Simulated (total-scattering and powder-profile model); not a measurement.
# Reading crystallite size from peak widths: RhH

RhH in the cubic space group Fm3̄m, with a = 4.025 Å (computed by DFT). The lines were simulated for Cu Kα₁ and Kα₂ radiation with everything equal but the crystallites: large ones, ones of 100 nm and 5 nm, and ones with a microstrain of 0.2 %. The left panel shows the shape that the simulation gives one line, without its neighbours; the right one shows the widths of all lines. All widths are those of the Kα₁ line alone; the Kα₂ line beside it widens the peak that is measured.

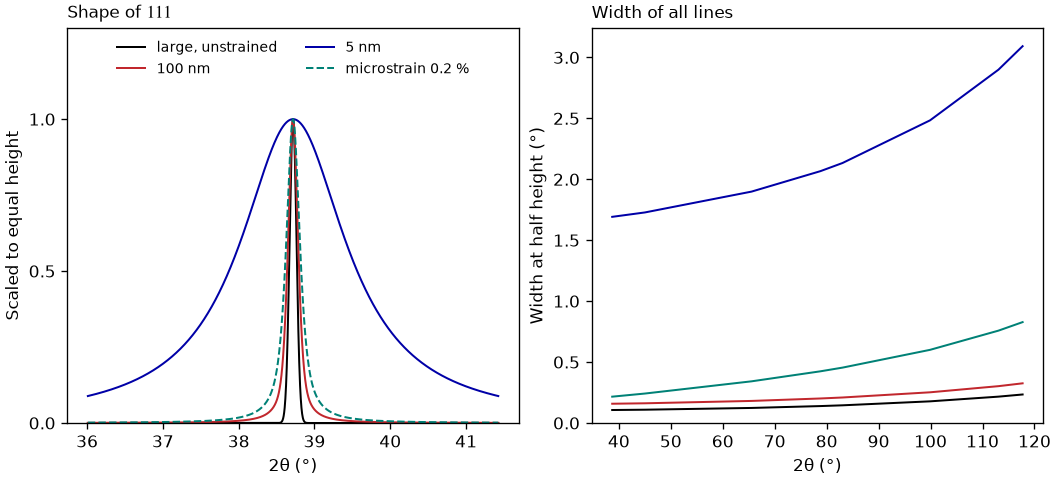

(111) at 38.7° is 0.106° wide for large, unstrained crystallites, which is the instrument's share, and 1.692° for crystallites of 5 nm. Scherrer's formula D = 0.9λ/(β cos θ), with the difference of 1.585° as β, gives 5.3 nm, close to the 5 nm put in. Microstrain, a spread of the lattice constants, broadens lines by 4ε tan θ and so acts most at high angles (0.216° to 0.828° wide over this range at 0.2 %), while the size broadens them by 1/cos θ, nearly evenly at low angles. That difference tells the two apart. The run says nothing on whether this crystal structure is the stable one.
